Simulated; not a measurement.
Single-point calculation, with input and output: AlCu3

- system: AlCu3 (4 atoms in the cell)
- method: DFT, PBE, plane waves, PAW, no spin polarisation

The structure derives from a Materials Project entry. Figures and captions count atoms from 1; the log counts them from 0 in places.

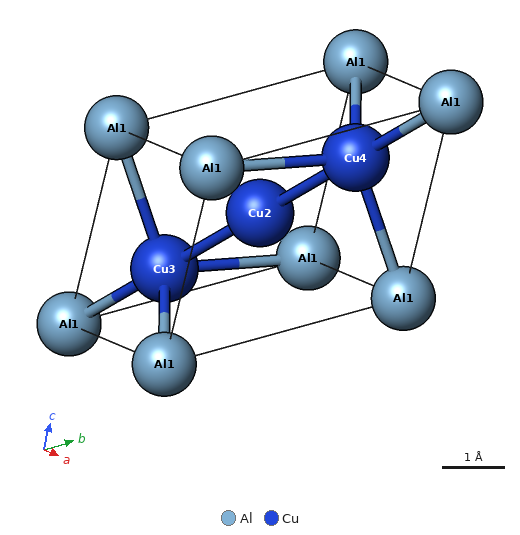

*The input geometry (ball-and-stick view of the reduced cell, seen slightly off an axis; atoms are numbered from 1 in the order of the input).*

## The input
```yaml
crystal:
  lattice:
    - [-0.0277157212, 2.9115251244, 2.9394991774]
    - [2.9115251244, -0.0277157212, 2.9394991774]
    - [2.8832830488, 2.8832830488, 0.0005165221]
  atoms:
    - { symbol: Al, position: [0.0, 0.0, 0.0] }
    - { symbol: Cu, position: [0.5, 0.5, 0.5] }
    - { symbol: Cu, position: [0.2499102041, 0.2499102041, 0.2500910474] }
    - { symbol: Cu, position: [0.7500897959, 0.7500897959, 0.7499089526] }
basis:
  ecutwfc: "600 eV"
kpoints:
  mp_grid: { grid: [16, 16, 16] }
hamiltonian:
  xc: pbe
scf:
  occupations: { method: tetrahedron_uncorrected }
output:
  forces: true
  eigenvalues: true
  stress: true
```

Machine: 1 thread of Arm Neoverse V1, 24 GiB of memory available, shared host.

Launch command:
```bash
dft run input.yaml --threads 1 --pin off --max-ram 2560MiB --backend cpu --events-out ev --progress --plain --runs-dir out
```

## The program's output
```
Engine: dft, aarch64-unknown-linux-gnu
Pseudopotentials: kind: paw
Pseudopotential: Al, paw, valence charge 3, recommended cutoff 420 eV (normal), Al.paw
Pseudopotential: Cu, paw, valence charge 19, recommended cutoff 420 eV (normal), Cu.paw
Functional definition: PBE
  parameter kappa = 0.804
  parameter beta = 0.06672455060314922
  exchange = pbe_x(kappa = kappa, mu = beta*pi^2/3)
  correlation = pbe_c(beta = beta)
Crystal: 4 atoms, lattice volume = 49.818 Å³
Basis set: ecut = 600 eV, 1663 PW (Γ), exchange–correlation on 72×72×72 points (8 copies of the dense FFT grid, shifted against one another)
Bands: 36, of which v1, the nominal top of the filled ones, is band 30 counted from 1 (29 counted from 0)
Symmetry: 4 space group operations
Space group: C2/m (ITA 12), of the structure as read, at distance tolerance 3.7e-5 Å
k-points: 1098 of 4096
Non-local potential: Al, projectors of the file, l = 0: 2, l = 1: 2, l = 2: 1
Non-local potential: Cu, projectors of the file, l = 0: 3, l = 1: 2, l = 2: 3, l = 3: 1
PAW form: soft (Blöchl's): semilocal exchange-correlation on the pseudo side does not see the compensation charge
PAW one-centre angular grid: Al, 110 points (default); XC on 64 Gauss nodes
PAW one-centre angular grid: Cu, 590 points (default); XC on 64 Gauss nodes
Initial density: superposition of atomic densities (neutral atoms: chi_scale 0, normalization atom), corrected by the library's trained network
Initial wavefunctions: pseudopotential atomic-orbital guess
Functional: x = pbe(κ = 0.804, μ = 0.2195149727645171), c = pbe(β = 0.06672455060314922)
SCF iter   1: F=—  HF=-20413.656379 eV  |F-HF|=—  |Δ(HF+E_count)|=         —  Δρ=3.67e-3  dr2=5.18e-3  ethr=1.77e-3  ⟨swp⟩=5.3  Hψ=141324  notcnv=0
preconditioner: auto → Kerker (q_TF=auto, 2.814 Å⁻¹)  [metal: no gap  n_scr=14 (ndim 8)  ℏωp=31.6 eV  f_vac=0.000]
SCF iter   2: F=—  HF=-20413.656429 eV  |F-HF|=—  |Δ(HF+E_count)|=   5.06e-5  Δρ=2.51e-3  dr2=1.49e-3  ethr=8.63e-6  ⟨swp⟩=2.1  Hψ=73068  notcnv=0  defer=1331
SCF iter   3: F=—  HF=-20413.656066 eV  |F-HF|=—  |Δ(HF+E_count)|=   3.63e-4  Δρ=1.61e-3  dr2=1.13e-3  ethr=2.48e-6  ⟨swp⟩=2.0  Hψ=74218  notcnv=0  defer=1331
SCF iter   4: F=—  HF=-20413.655916 eV  |F-HF|=—  |Δ(HF+E_count)|=   1.51e-4  Δρ=8.30e-4  dr2=2.81e-4  ethr=1.89e-6  ⟨swp⟩=2.4  Hψ=53243  notcnv=0  defer=1331
SCF iter   5: F=—  HF=-20413.655862 eV  |F-HF|=—  |Δ(HF+E_count)|=   5.39e-5  Δρ=2.31e-4  dr2=1.58e-5  ethr=4.68e-7  ⟨swp⟩=2.0  Hψ=58495  notcnv=0  defer=1331
SCF iter   6: F=—  HF=-20413.655873 eV  |F-HF|=—  |Δ(HF+E_count)|=   1.13e-5  Δρ=6.48e-5  dr2=1.87e-6  ethr=2.63e-8  ⟨swp⟩=2.0  Hψ=65091  notcnv=0  defer=1331
SCF iter   7: F=—  HF=-20413.655873 eV  |F-HF|=—  |Δ(HF+E_count)|=   3.55e-7  Δρ=3.91e-5  dr2=7.67e-7  ethr=3.12e-9  ⟨swp⟩=2.0  Hψ=60060  notcnv=0  defer=1331
SCF iter   8: F=-20413.655873 eV  HF=-20413.655873 eV  |F-HF|=1.92e-9  |Δ(HF+E_count)|=   9.63e-8  Δρ=2.96e-6  dr2=4.24e-9  ethr=1.67e-10  ⟨swp⟩=4.5  Hψ=159900  notcnv=0
SCF 1 converged in 8 iterations: F = -20413.655873 eV  dr2 = 4.24e-9
  greatest PAW one-centre occupation: 1.000 electrons in one spin orbital (limit 2), on the Cu atom at site 1 (counted from 0), in its partial waves of l = 0
```

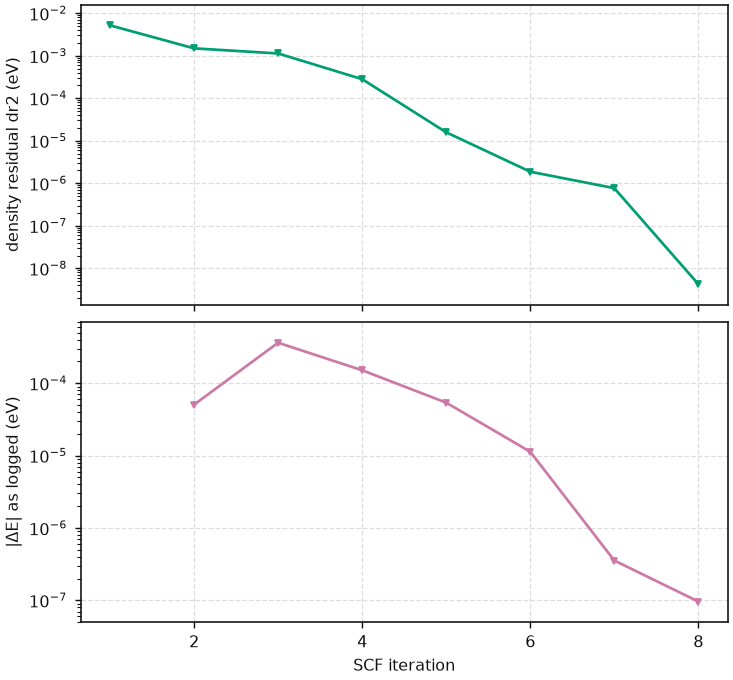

*Convergence of the self-consistent field: density residual dr2 and size of the energy change against the SCF iteration.*

The residual falls at every step.

```
SCF converged after 8 iterations
Free energy (F): -20413.655873 eV
Harris-Foulkes:  -20413.655873 eV  (|F-HF|=1.92e-9)
Internal energy: -20413.655873 eV  (E = F + TS)
E sigma→0 (E₀):  -20413.655873 eV
Entropy (-TS):   -0.000001 eV (-0.000 meV/atom)
Fermi energy:    14.818102 eV
--- Per-component energies (eV) ---
  E_band       = -1185.563900
  E_kinetic    = 923.453437
  E_local      = -14056.128267  (includes V_loc(G=0)·N_el)
  E_nonlocal   = 1178.965761
  E_hartree    = 6252.183173
  E_xc         = -309.614874
  E_vxc        = -377.317939  (∫ρ·V_xc dr)
  E_paw        = -5455.627801  (= ΣΔE_a)
  E_vpaw       = -1358.899472  (= ΣTr[D̂ρ^β])
  E_aug_tail   = 0.000405  (compensation charges beyond the density's cutoff)
  E_ewald      = -8946.887706
  E_smearing   = -0.000001  (= −TS)
  E_closure    = 0.000000  (closes the sum)
  Σ components = -20413.655873   (vs F -20413.655873, Δ=0.00e0)
--- Forces (eV/Å), atoms counted from 1 ---
  atom   1  Al     0.00000000     0.00000000     0.00000000
  atom   2  Cu     0.00000000     0.00000000     0.00000000
  atom   3  Cu     0.00000979     0.00000979    -0.00085732
  atom   4  Cu    -0.00000979    -0.00000979     0.00085732
  max |Σ_I F_I| component: 0.00e0 eV/Å
--- Stress (GPa, compression-positive) ---
        1.029808       1.946739      -0.018809
        1.946739       1.029808      -0.018809
       -0.018809      -0.018809       1.017505
  P = ⅓ Tr σ = 1.0257 GPa (10.257 kbar)
--- Band table (eV; the first three rows and the last of 1098) ---
  k-point 0: bands = ["-98.3364", "-98.3345", "-98.0236", "-55.7135", "-55.7089", "-55.7063", "-55.7026", "-55.6996", "-55.6913", "-55.3971", "-55.3896", "-55.3886", "4.3932", "10.2484", "10.2610", "10.3170", "10.3187", "10.3372", "11.1037", "11.1396", "11.1571", "12.0874", "12.0991", "12.1190", "12.2545", "12.2750", "12.3759", "12.3970", "18.3608", "18.4767", "18.5995", "18.7227", "18.8028", "18.8935", "19.6551", "21.0374"]
  k-point 1: bands = ["-98.3364", "-98.3345", "-98.0236", "-55.7135", "-55.7089", "-55.7062", "-55.7026", "-55.6996", "-55.6914", "-55.3971", "-55.3896", "-55.3886", "4.4469", "10.2269", "10.2329", "10.3068", "10.3695", "10.3696", "11.1064", "11.1381", "11.1516", "12.0560", "12.0627", "12.0776", "12.2774", "12.2943", "12.3721", "12.3913", "17.6125", "18.0718", "18.2020", "18.9926", "19.0622", "19.1634", "20.1281", "21.0872"]
  k-point 2: bands = ["-98.3364", "-98.3346", "-98.0236", "-55.7136", "-55.7090", "-55.7061", "-55.7027", "-55.6994", "-55.6917", "-55.3972", "-55.3896", "-55.3886", "4.6076", "10.2092", "10.2100", "10.2419", "10.4554", "10.4576", "11.1034", "11.1306", "11.1362", "11.9519", "11.9835", "11.9949", "12.3141", "12.3256", "12.3666", "12.3780", "16.4056", "17.7284", "17.8429", "18.8339", "19.4797", "19.4857", "20.5716", "20.9504"]
  k-point 1097: bands = ["-98.3354", "-98.3354", "-98.0237", "-55.7109", "-55.7089", "-55.7070", "-55.7048", "-55.6969", "-55.6947", "-55.3975", "-55.3893", "-55.3880", "7.3522", "7.8190", "10.3554", "10.3894", "10.7870", "10.8657", "10.8662", "11.1004", "11.1122", "11.4696", "11.4717", "11.5291", "12.2573", "12.2753", "12.4161", "12.4479", "12.7007", "17.3677", "17.4093", "17.5435", "17.6018", "18.1395", "20.0470", "24.8830"]
```

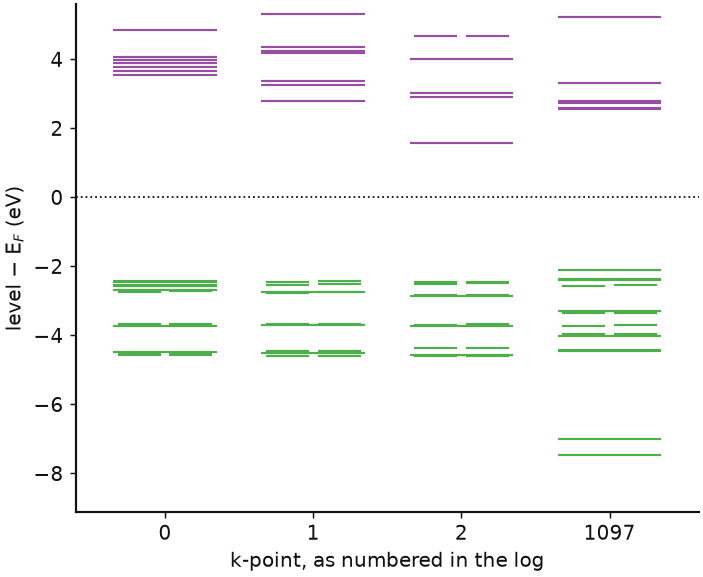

*Kohn–Sham levels near the Fermi level (dotted) at the few k-points that the log prints; levels within 0.02 eV of each other stand side by side.*

The system is metallic on the full mesh.

## Results in brief

- outcome: converged
- space group (tolerance 0.01 Å): Immm (71)
- electrons treated: 60
- free energy: −20413.6559 eV
- Fermi energy: 14.818 eV
- gap on the k-point mesh: none (metallic)
- pressure: 1.03 GPa
- largest force (length of the vector): 0.001 eV/Å
- wall time: 3 min
- peak memory: 2.1 GiB

## Notes

Settings chosen away from the usual ones: scf.occupations.width removed; scf.occupations.method set to tetrahedron_uncorrected (from gaussian); basis.ecutwfc set to 600 eV (from 420).
